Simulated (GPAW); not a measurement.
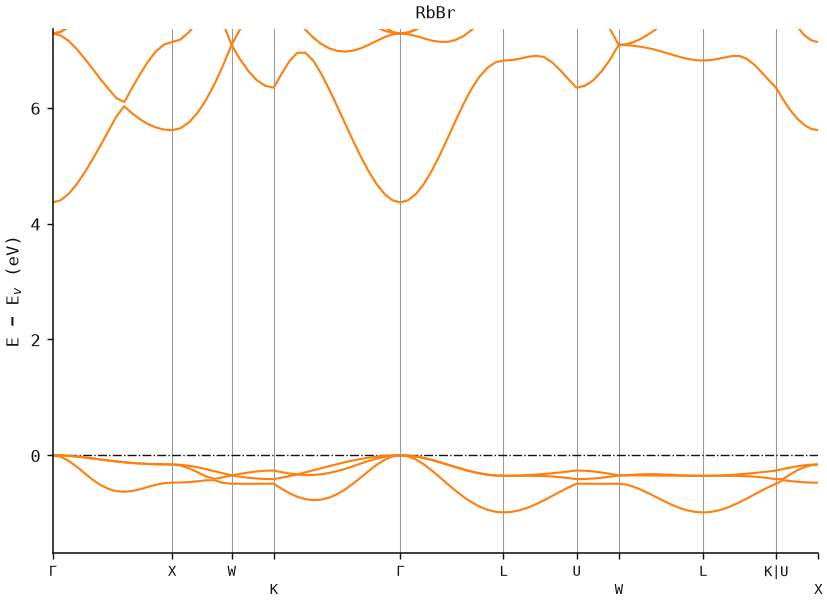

Band structure. Energies are counted from the top of the valence band.

Structure: rocksalt RbBr, space group Fm-3m, 2 atoms in the primitive cell; cubic a = 6.854 Å.

Level of theory: PBE, PAW data sets generated in the run's folder for this functional, no spin polarisation, no spin-orbit coupling, 6×6×6 k mesh, 600 eV cutoff, Fermi-Dirac smearing of 0.05 eV; code GPAW 26.7.0.

### Is there a gap? Give its size, its kind and where the band edges lie.

The material is gapped. The gap along this path is 4.37 eV and direct: both edges lie at Γ.

### How many bands meet at the valence-band top?

Three bands meet at the valence-band top at Γ: it is triply degenerate (spin aside).

### How much do the top valence band and the lowest conduction band disperse along the path?

The top valence band spans 0.4 eV and the lowest conduction band 2.7 eV.

### What are the direct gaps at U, W and X?

The direct gaps are 6.61 eV at U, 7.44 eV at W and 5.77 eV at X.

Spin-orbit coupling is left out, which matters for Br. LDA, GGA and most meta-GGA functionals understate gaps.

Time and hardware: the PBE band structure behind this (2 atoms in its input) took 90 s on one thread of Arm Neoverse V1. The host was shared with other jobs.
